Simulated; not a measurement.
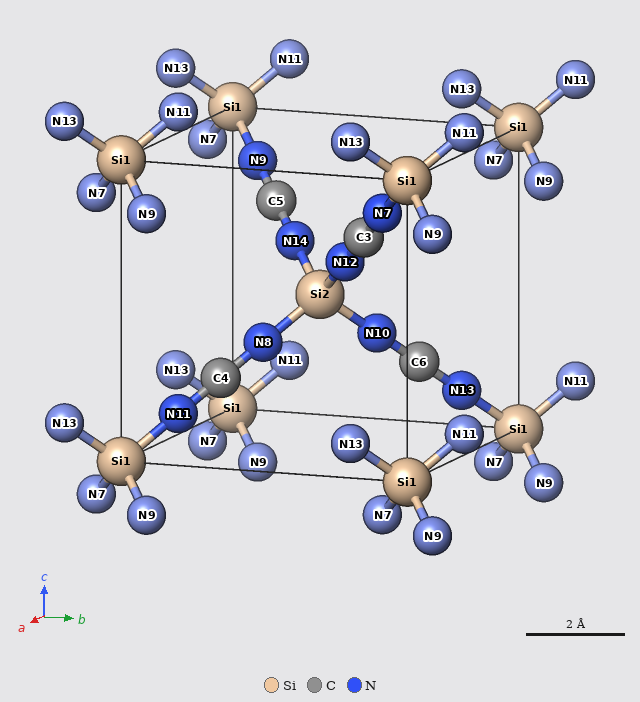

Figure 1. The input geometry (ball-and-stick view of the cell of the calculation, seen slightly off an axis; neighbours outside the cell are drawn fainter; atoms are numbered from 1 in the order of the input). Near neighbours in the crystal (not all of them lie inside the picture): Si has 4 N at 1.57 Å; C has 2 N at 1.17 Å; N has 1 C at 1.17 Å and 1 Si at 1.57 Å.

# Run report: SiC2N4, geometry relaxation (part 1 of 2)

The run: geometry relaxation of SiC2N4 (Pn-3m, 14 atoms in the cell). Method and program: DFT, PBE, plane-wave PAW, default files, scalar-relativistic, frozen cores, no spin polarisation.

Its volume is 1.06 times that of the source entry. It belongs to a series of runs on one base structure; here: volume scaled by 1.06, ions relaxed. Figures and captions count atoms from 1; the log counts them from 0 in places.

Input
```yaml
crystal:
  lattice:
    - [6.3098739516, 0.0, 0.0]
    - [0.0, 6.3098739516, 0.0]
    - [0.0, 0.0, 6.3098739516]
  atoms:
    - { symbol: Si, position: [0.0, 0.0, 0.0] }
    - { symbol: Si, position: [0.5, 0.5, 0.5] }
    - { symbol: C, position: [0.75, 0.75, 0.75] }
    - { symbol: C, position: [0.75, 0.25, 0.25] }
    - { symbol: C, position: [0.25, 0.25, 0.75] }
    - { symbol: C, position: [0.25, 0.75, 0.25] }
    - { symbol: "N", position: [0.8567194644, 0.8567194644, 0.8567194644] }
    - { symbol: "N", position: [0.6432805356, 0.3567194644, 0.3567194644] }
    - { symbol: "N", position: [0.1432805356, 0.1432805356, 0.8567194644] }
    - { symbol: "N", position: [0.3567194644, 0.6432805356, 0.3567194644] }
    - { symbol: "N", position: [0.8567194644, 0.1432805356, 0.1432805356] }
    - { symbol: "N", position: [0.6432805356, 0.6432805356, 0.6432805356] }
    - { symbol: "N", position: [0.1432805356, 0.8567194644, 0.1432805356] }
    - { symbol: "N", position: [0.3567194644, 0.3567194644, 0.6432805356] }
kpoints:
  mp_grid: { grid: [5, 5, 5] }
scf:
  occupations: { method: fermi_dirac, width: 0.02 }
hamiltonian:
  xc: pbe
  pseudopotentials: { kind: paw, frozen_core: stored }
output:
  forces: true
  stress: true
  populations: true
  efg: { quadrupole_moments_barn: { "N": 0.02044 } }
  write_density: true
  write_potential: true
  elf: true
  volumetric_format: npy
relax:
  f_tol: 0.02
  max_steps: 60
```

Hardware: 4 threads of Intel Xeon @ 2.50GHz (Skylake/Cascade Lake), 64 GiB of memory available, shared host.

Run as:
```bash
dft run input.yaml --threads 4 --pin off --max-ram 8192MiB --backend cpu --events-out ev --progress --plain --runs-dir out
```

Log
```
Warning: output.stress: scf.convergence.dr2_threshold = 1e-7 eV (the SCF's general default) is looser than the 1.4e-9 eV advised for a printed stress (1e-10 eV for each atom of the cell: 14). What an SCF threshold leaves in a stress goes as its square root, and in the free energy as the threshold itself, and one threshold admits the most on a small cell: of the crystals measured, under no hybrid functional and no lock of the moments, on runs that ended without the residual-converged pass, on stresses that held no estimate of that error, the worst erred by over 100 MPa in a component at 1e-7 eV an atom and by under 5 at 1e-10. Every solve of this run answers to scf.convergence.dr2_threshold, and the tensor of one is reported: a single SCF on the reported geometry and on this run's grids (its basis.xc_grid and basis.ecutrho_ratio typed), with scf.convergence.dr2_threshold at 1.4e-9 eV or tighter, prints it and tightens no other solve. Else set scf.convergence.dr2_threshold to 1.4e-9 eV or tighter. The threshold is an SCF's pass mark: one that does not reach it within its budget of iterations ends unconverged, or closes short of it on a stop that the run arms, and scf.convergence.dr2_threshold's page says what that costs each kind of run
Engine: dft, x86_64-unknown-linux-gnu
Pseudopotentials: kind: paw
Pseudopotential: Si, paw, valence charge 4, recommended cutoff 420 eV (normal), Si.paw
Pseudopotential: C, paw, valence charge 4, recommended cutoff 420 eV (normal), C.paw
Pseudopotential: N, paw, valence charge 5, recommended cutoff 420 eV (normal), N.paw
Functional definition: PBE
  parameter kappa = 0.804
  parameter beta = 0.06672455060314922
  exchange = pbe_x(kappa = kappa, mu = beta*pi^2/3)
  correlation = pbe_c(beta = beta)
Crystal: 14 atoms, lattice volume = 251.225 Å³
Basis set: ecut = 420 eV, 4945 PW (Γ), exchange–correlation on 90×90×90 points (8 copies of the dense FFT grid, shifted against one another)
Bands: 46, of which v1, the nominal top of the filled ones, is band 32 counted from 1 (31 counted from 0)
Symmetry: 48 space group operations
Space group: Pn-3m (ITA 224), of the structure as read, at distance tolerance 6.3e-5 Å
k-points: 10 of 125
Non-local potential: Si, projectors of the file, l = 0: 2, l = 1: 2, l = 2: 2
Non-local potential: C, projectors of the file, l = 0: 2, l = 1: 2, l = 2: 1
Non-local potential: N, projectors of the file, l = 0: 2, l = 1: 2, l = 2: 1
PAW form: soft (Blöchl's): semilocal exchange-correlation on the pseudo side does not see the compensation charge
PAW one-centre angular grid: Si, 110 points (default); XC on 64 Gauss nodes
PAW one-centre angular grid: C, 110 points (default); XC on 64 Gauss nodes
PAW one-centre angular grid: N, 110 points (default); XC on 64 Gauss nodes
Initial density: superposition of atomic densities (neutral atoms: chi_scale 0, normalization atom), corrected by the library's trained network
Initial wavefunctions: pseudopotential atomic-orbital guess
Functional: x = pbe(κ = 0.804, μ = 0.2195149727645171), c = pbe(β = 0.06672455060314922)
SCF iter   1: F=—  HF=-5346.452161 eV  |F-HF|=—  |Δ(HF+E_count)|=         —  Δρ=4.38e-3  dr2=3.95e-2  ethr=1.77e-3  ⟨swp⟩=8.2  Hψ=2549  notcnv=0  defer=10
preconditioner: auto → Resta (q_TF=auto, 2.172 Å⁻¹)  ε∞=2.6  [insulator: Δε(μ)=4.212 eV  Ē_g=14.918 eV  σ=0.020 eV  W_gap=1.00  n_scr=32 (ndim 8)  ℏωp=18.7 eV  f_vac=0.368  D(μ)=0.00/eV (n_scr^D=0)  ε∞_Penn≈2.6]
SCF iter   2: F=—  HF=-5346.451582 eV  |F-HF|=—  |Δ(HF+E_count)|=   5.80e-4  Δρ=2.17e-3  dr2=7.67e-3  ethr=6.17e-5  ⟨swp⟩=3.3  Hψ=840  notcnv=0  defer=76
SCF iter   3: F=—  HF=-5346.453587 eV  |F-HF|=—  |Δ(HF+E_count)|=   2.01e-3  Δρ=3.99e-4  dr2=2.69e-4  ethr=1.20e-5  ⟨swp⟩=2.0  Hψ=688  notcnv=0  defer=76
SCF iter   4: F=—  HF=-5346.453786 eV  |F-HF|=—  |Δ(HF+E_count)|=   1.99e-4  Δρ=1.25e-4  dr2=3.82e-5  ethr=4.20e-7  ⟨swp⟩=2.0  Hψ=735  notcnv=0  defer=76
iter 5 did not close the SCF: its close was put off for the readings that it lacked (scf_convergence_deferred on its scf_iter line)
SCF iter   5: F=-5346.453800 eV  HF=-5346.453800 eV  |F-HF|=5.29e-7  |Δ(HF+E_count)|=   1.47e-5  Δρ=4.85e-5  dr2=5.96e-6  ethr=5.96e-8  ⟨swp⟩=2.0  Hψ=704  notcnv=0  defer=76
SCF iter   6: F=-5346.453802 eV  HF=-5346.453802 eV  |F-HF|=8.77e-8  |Δ(HF+E_count)|=   1.71e-6  Δρ=1.14e-5  dr2=4.19e-7  ethr=9.31e-9  ⟨swp⟩=8.2  Hψ=3254  notcnv=0
SCF 1 converged in 6 iterations: F = -5346.453802 eV  dr2 = 4.19e-7
  greatest PAW one-centre occupation: 0.825 electrons in one spin orbital (limit 2), on the N atom at site 13 (counted from 0), in its partial waves of l = 0
relax step   1: F+E_penalty+E_count = -5346.45380212 eV  Δ(F+E_penalty+E_count) = +0.000e0 eV  max|allowed force component| = 5.759e-1 eV/Å  Δτ_max = 0.0000 Å  (6 SCF iters, dr2 threshold 1.00e-5 eV, accepted)
Initial density: handed on by an earlier stage of this run
Initial wavefunctions: those handed on with the density
iter 1 solved again at ethr=1.84e-5 eV; its pass at ethr=3.10e-3 eV (dr2=1.18e-2 eV) is discarded
SCF iter   1: F=—  HF=-5346.478632 eV  |F-HF|=—  |Δ(HF+E_count)|=         —  Δρ=1.87e-3  dr2=1.22e-2  ethr=1.84e-5  ⟨swp⟩=1.9  Hψ=1326  notcnv=0  defer=76
preconditioner: auto → Resta (q_TF=auto, 2.172 Å⁻¹)  ε∞=2.6  [insulator: Δε(μ)=4.277 eV  Ē_g=14.984 eV  σ=0.020 eV  W_gap=1.00  n_scr=32 (ndim 8)  ℏωp=18.7 eV  f_vac=0.369  D(μ)=0.00/eV (n_scr^D=0)  ε∞_Penn≈2.6]
SCF iter   2: F=—  HF=-5346.474859 eV  |F-HF|=—  |Δ(HF+E_count)|=   3.77e-3  Δρ=5.95e-4  dr2=5.06e-4  ethr=1.84e-5  ⟨swp⟩=2.2  Hψ=686  notcnv=0  defer=76
SCF iter   3: F=—  HF=-5346.474738 eV  |F-HF|=—  |Δ(HF+E_count)|=   1.20e-4  Δρ=1.94e-4  dr2=4.42e-5  ethr=7.91e-7  ⟨swp⟩=2.0  Hψ=704  notcnv=0  defer=76
SCF iter   4: F=-5346.474730 eV  HF=-5346.474732 eV  |F-HF|=1.90e-6  |Δ(HF+E_count)|=   5.85e-6  Δρ=6.54e-5  dr2=6.81e-6  ethr=3.24e-8  ⟨swp⟩=11.1  Hψ=3804  notcnv=0
SCF 2 converged in 4 iterations: F = -5346.474730 eV  dr2 = 6.81e-6
relax step   2: F+E_penalty+E_count = -5346.47473027 eV  Δ(F+E_penalty+E_count) = -2.093e-2 eV  max|allowed force component| = 7.349e-2 eV/Å  Δτ_max = 0.0046 Å  (4 SCF iters, dr2 threshold 2.07e-5 eV, accepted)
SCF iter   1: F=—  HF=-5346.475261 eV  |F-HF|=—  |Δ(HF+E_count)|=         —  Δρ=3.07e-4  dr2=2.54e-4  ethr=4.07e-6  ⟨swp⟩=3.9  Hψ=965  notcnv=0  defer=76
preconditioner: auto → Resta (q_TF=auto, 2.172 Å⁻¹)  ε∞=2.6  [insulator: Δε(μ)=4.268 eV  Ē_g=14.984 eV  σ=0.020 eV  W_gap=1.00  n_scr=32 (ndim 8)  ℏωp=18.7 eV  f_vac=0.369  D(μ)=0.00/eV (n_scr^D=0)  ε∞_Penn≈2.6]
SCF iter   2: F=—  HF=-5346.475186 eV  |F-HF|=—  |Δ(HF+E_count)|=   7.50e-5  Δρ=1.09e-4  dr2=1.58e-5  ethr=3.96e-7  ⟨swp⟩=2.7  Hψ=854  notcnv=0  defer=76
SCF iter   3: F=—  HF=-5346.475082 eV  |F-HF|=—  |Δ(HF+E_count)|=   1.04e-4  Δρ=3.93e-5  dr2=2.07e-6  ethr=2.47e-8  ⟨swp⟩=2.0  Hψ=684  notcnv=0  defer=76
SCF iter   4: F=—  HF=-5346.475082 eV  |F-HF|=—  |Δ(HF+E_count)|=   2.18e-7  Δρ=1.02e-5  dr2=3.03e-7  ethr=3.23e-9  ⟨swp⟩=3.0  Hψ=762  notcnv=0  defer=76
SCF iter   5: F=-5346.475082 eV  HF=-5346.475082 eV  |F-HF|=4.44e-9  |Δ(HF+E_count)|=   2.63e-8  Δρ=2.27e-6  dr2=1.54e-8  ethr=1.56e-10  ⟨swp⟩=9.0  Hψ=2719  notcnv=0
SCF 3 converged in 5 iterations: F = -5346.475082 eV  dr2 = 1.54e-8
relax step   3: F+E_penalty+E_count = -5346.47508184 eV  Δ(F+E_penalty+E_count) = -3.516e-4 eV  max|allowed force component| = 3.074e-4 eV/Å  Δτ_max = 0.0007 Å  (5 SCF iters, accepted)
```

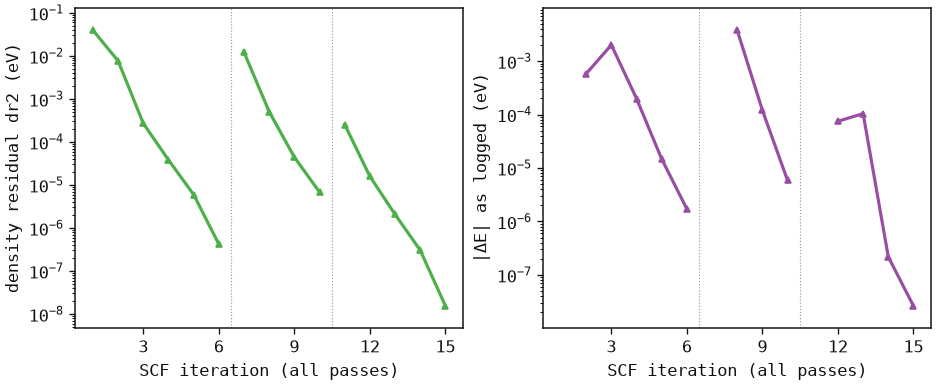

Figure 2. Convergence of the self-consistent field: density residual dr2 and size of the energy change against the SCF iteration. The dotted lines part the SCF passes of the relaxation: geometry steps, rejected trials and re-solves on a re-selected basis. The passes take 6, 4 and 5 iterations.

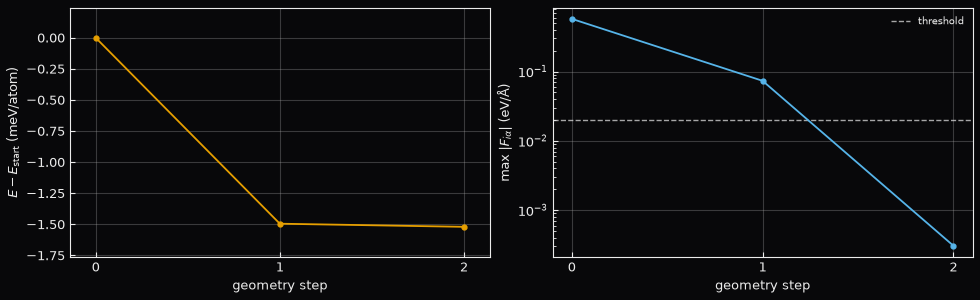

Figure 3. Progress of the relaxation, step by step (the first geometry is step 0 here and step 1 in the log). Over 2 geometry steps the energy falls by 1.5 meV per atom. Largest force component: 0.58 eV/Å at the start, 0.00031 eV/Å at the end. The largest moves, 0.005 Å, are those of 8 atoms (N7, N8, N9, N10 and others). Si and C stay in place. The lattice vectors keep their values. Among the contacts that change: Si1–N11 1.566 → 1.571 Å, C3–N12 1.166 → 1.161 Å. The space group stays Pn-3m (No. 224). (Atoms are counted from 1 in the order of the input.)

```
NSCF: frozen V_eff on 10 k-points
the band table was solved once a step of the walk had ended and its energy, with any forces and stress, was formed, with the checks that follow a solve (2638 applications of the Hamiltonian). They found nothing against the state; the energy, forces and stress were not computed again (output.eigenvalues in the input reference)
SCF converged after 5 iterations
Free energy (F): -5346.475082 eV
Harris-Foulkes:  -5346.475082 eV  (|F-HF|=4.44e-9)
Internal energy: -5346.475082 eV  (E = F + TS)
E sigma→0 (E₀):  -5346.475082 eV
Fermi energy:    2.404318 eV
--- Per-component energies (eV) ---
  E_band       = -515.325823
  E_kinetic    = 1556.595746
  E_local      = -4968.277939  (includes V_loc(G=0)·N_el)
  E_nonlocal   = 550.886329
  E_hartree    = 1747.047778
  E_xc         = -786.546522
  E_vxc        = -945.147337  (∫ρ·V_xc dr)
  E_paw        = -2457.394340  (= ΣΔE_a)
  E_vpaw       = -203.477223  (= ΣTr[D̂ρ^β])
  E_aug_tail   = 0.000935  (compensation charges beyond the density's cutoff)
  E_ewald      = -988.787069
  E_smearing   = -0.000000  (= −TS)
  E_closure    = -0.000000  (closes the sum)
  Σ components = -5346.475082   (vs F -5346.475082, Δ=0.00e0)
--- Forces (eV/Å), atoms counted from 1 ---
  atom   1  Si     0.00000000     0.00000000     0.00000000
  atom   2  Si     0.00000000     0.00000000     0.00000000
  atom   3  C      0.00000000    -0.00000000    -0.00000000
  atom   4  C      0.00000000    -0.00000000    -0.00000000
  atom   5  C      0.00000000    -0.00000000    -0.00000000
  atom   6  C      0.00000000    -0.00000000     0.00000000
  atom   7  N     -0.00030737    -0.00030737    -0.00030737
  atom   8  N      0.00030737    -0.00030737    -0.00030737
  atom   9  N      0.00030737     0.00030737    -0.00030737
  atom  10  N     -0.00030737     0.00030737    -0.00030737
  atom  11  N     -0.00030737     0.00030737     0.00030737
  atom  12  N      0.00030737     0.00030737     0.00030737
  atom  13  N      0.00030737    -0.00030737     0.00030737
  atom  14  N     -0.00030737    -0.00030737     0.00030737
  max |Σ_I F_I| component: 1.47e-17 eV/Å
--- Stress (GPa, compression-positive) ---
       25.421078       0.000000      -0.000000
        0.000000      25.421078       0.000000
        0.000000       0.000000      25.421078
  P = ⅓ Tr σ = 25.4211 GPa (254.211 kbar)
--- PAW observables at the nuclei: V_zz in 10²¹ V/m², potentials from the cell's mean, atoms counted from 1 ---
  atom   1  Si V_zz =    -0.000000   η = 0.0000   by run symmetry: forbidden
            electrostatic potential = -1352.830187 V   contact ρ = none
  atom   2  Si V_zz =    -0.000000   η = 0.0000   by run symmetry: forbidden
            electrostatic potential = -1352.830187 V   contact ρ = none
  atom   3  C  V_zz =    -2.830754   η = 0.0000   by run symmetry: allowed
            electrostatic potential = -406.776386 V   contact ρ = none
  atom   4  C  V_zz =    -2.830754   η = 0.0000   by run symmetry: allowed
            electrostatic potential = -406.776386 V   contact ρ = none
  atom   5  C  V_zz =    -2.830754   η = 0.0000   by run symmetry: allowed
            electrostatic potential = -406.776386 V   contact ρ = none
  atom   6  C  V_zz =    -2.830754   η = 0.0000   by run symmetry: allowed
            electrostatic potential = -406.776386 V   contact ρ = none
  atom   7  N  V_zz =    +3.141369   η = 0.0000   by run symmetry: allowed   C_q = +1.5526 MHz
            electrostatic potential = -507.803812 V   contact ρ = none
  atom   8  N  V_zz =    +3.141369   η = 0.0000   by run symmetry: allowed   C_q = +1.5526 MHz
            electrostatic potential = -507.803812 V   contact ρ = none
  atom   9  N  V_zz =    +3.141369   η = 0.0000   by run symmetry: allowed   C_q = +1.5526 MHz
            electrostatic potential = -507.803812 V   contact ρ = none
  atom  10  N  V_zz =    +3.141369   η = 0.0000   by run symmetry: allowed   C_q = +1.5526 MHz
            electrostatic potential = -507.803812 V   contact ρ = none
  atom  11  N  V_zz =    +3.141369   η = 0.0000   by run symmetry: allowed   C_q = +1.5526 MHz
            electrostatic potential = -507.803812 V   contact ρ = none
  atom  12  N  V_zz =    +3.141369   η = 0.0000   by run symmetry: allowed   C_q = +1.5526 MHz
            electrostatic potential = -507.803812 V   contact ρ = none
  atom  13  N  V_zz =    +3.141369   η = 0.0000   by run symmetry: allowed   C_q = +1.5526 MHz
            electrostatic potential = -507.803812 V   contact ρ = none
  atom  14  N  V_zz =    +3.141369   η = 0.0000   by run symmetry: allowed   C_q = +1.5526 MHz
            electrostatic potential = -507.803812 V   contact ρ = none
--- Band table (eV; the first three rows and the last of 10) ---
  k-point 0: bands = ["-18.7910", "-18.2366", "-18.2366", "-18.2366", "-17.3977", "-16.4221", "-16.4221", "-16.4221", "-12.0067", "-10.8175", "-8.3257", "-8.3257", "-8.3257", "-7.5698", "-7.5698", "-7.5698", "-5.3026", "-5.3026", "-4.8229", "-4.8229", "-4.8229", "-4.4780", "-4.4780", "-4.4780", "-1.8325", "-1.8325", "-1.8325", "-1.7109", "-1.7109", "0.2486", "0.2486", "0.2486", "4.5143", "5.0242", "5.0242", "5.0242", "5.9336", "5.9336", "8.0688", "8.0688", "8.0688", "8.4924", "8.4924", "8.4924", "8.5774", "8.5774"]
  k-point 1: bands = ["-18.7557", "-18.3269", "-18.2364", "-18.2364", "-17.2730", "-16.5049", "-16.4221", "-16.4221", "-11.9024", "-10.9511", "-8.3401", "-8.3401", "-8.2250", "-7.6232", "-7.5466", "-7.5466", "-5.2657", "-5.2431", "-4.8782", "-4.8226", "-4.8226", "-4.5878", "-4.5236", "-4.5236", "-1.8089", "-1.7090", "-1.6827", "-1.6827", "-1.5176", "0.0440", "0.0767", "0.0767", "4.6912", "5.1068", "5.2393", "5.2393", "5.7957", "6.1924", "7.2547", "7.9663", "7.9663", "8.2392", "8.4238", "8.4238", "8.6566", "9.0318"]
```

Timing: the run behind this (14 atoms in its input) needed 9.2 s of wall time on 4 threads of Intel Xeon Platinum 8259CL (Skylake/Cascade Lake). The machine was shared, and the program was a development build.
